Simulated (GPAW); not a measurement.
# Band structure of NaHO

NaHO in the trigonal space group R3m, a = 3.811 Å and c = 7.622 Å. These bands were taken from an LDA calculation by GPAW (a plane-wave cutoff of 600 eV). Dots are the computed points. Zero is the top of the valence band.

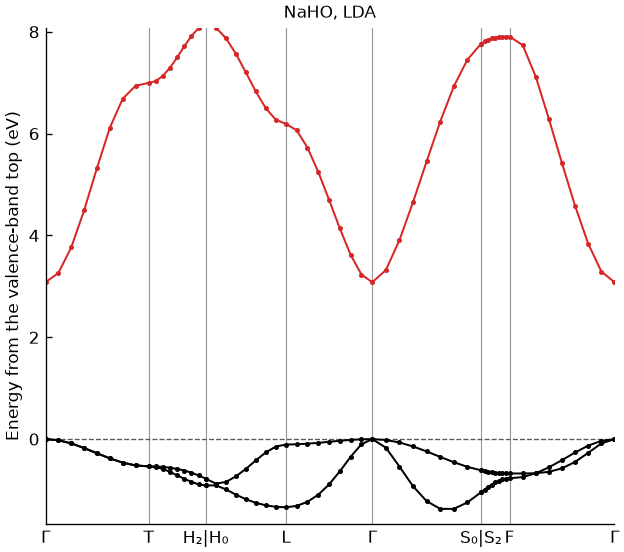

Both band edges lie at Γ on this path. The gap is 3.08 eV and direct on this path, to within 0.01 eV. The top valence bands (2 of them) reach down to −1.4 eV. Gaps from LDA tend to fall short of measured ones, often by a third or more. The run says nothing on whether this crystal structure is the stable one.

```
point  highest filled (eV)  lowest empty (eV)  difference (eV)
    Γ                 0.00               3.08             3.08
    T                −0.54               7.00             7.53
   H₂                −0.78               8.14             8.92
   H₀                −0.78               8.14             8.92
    L                −0.11               6.19             6.30
   S₀                −0.61               7.76             8.38
   S₂                −0.61               7.76             8.38
    F                −0.67               7.91             8.58
```

Some of these levels lie outside the frame of the plot.

Measured cost of this study's runs, whether or not they are used above (GPAW, LDA, NaHO, 3 atoms, cutoff 600 eV), all on 4 MPI ranks of Arm Neoverse V2, shared host:

| run | k-mesh | wall time |
| --- | --- | --- |
| SCF | 8×8×8 | 4.9 s |
| bands | – | 4 s |

Each time is that of one step. Some steps read the files of earlier runs, which need not all be listed here.
